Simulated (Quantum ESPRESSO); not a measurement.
# XANES of MnSe at the Mn K edge

MnSe (space group F4̄3m, No. 216), a = 5.820 Å. The nearest neighbours of the Mn atom in question are four Se at 2.52 Å. Quantum ESPRESSO's XSpectra gave the spectrum, with LDA and dipole transitions into the empty bands. One of the 8 atoms of the repeated cell carries a core hole, and the excited electron sits in the lowest empty state. The lines are broadened by a Lorentzian of 0.58 eV half width that widens to 1.75 eV at 25 eV.

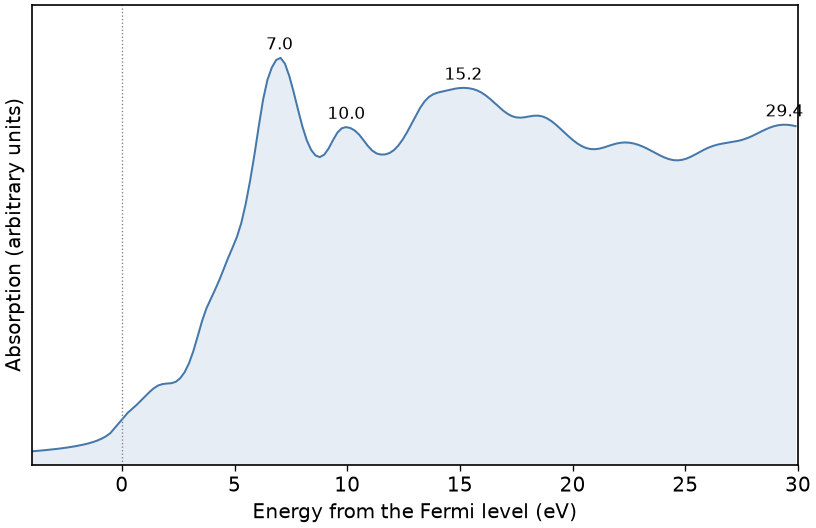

A K edge shows transitions from the 1s level into empty p states on the absorbing atom. The strongest maximum lies 7.0 eV above the Fermi level; further maxima stand at 10.0 eV, 15.2 eV, 22.3 eV and 29.4 eV. Half of the greatest height is reached at 4.7 eV. Quadrupole transitions into the 3d states, which add to the pre-edge, are left out. The cell is small for a core hole: its images are 5.8 Å away. The run starts from one simple magnetic order, which needn't be the measured one.

Unless a measurement is named, the values are calculated.

What the underlying runs cost (MnSe, cutoff 57 Ry), all on 4 MPI ranks of Arm Neoverse V1, shared host:

| program | run | level | atoms | k-mesh | core hole | wall time |
| --- | --- | --- | --- | --- | --- | --- |
| Quantum ESPRESSO's pw.x | SCF | LDA, spin-polarised | 2 | 8×8×8 | – | 14 s |
| Quantum ESPRESSO's pw.x | SCF | LDA, spin-polarised | 8 | 5×5×5 | XCH | 4.8 min |
| Quantum ESPRESSO's xspectra.x | absorption spectrum | LDA | 8 | 4×4×4 | XCH | 2.2 min |

Each time is that of one step. Some steps read the files of earlier runs, which need not all be listed here.

[This study's Quantum ESPRESSO runs used version 7.5.]
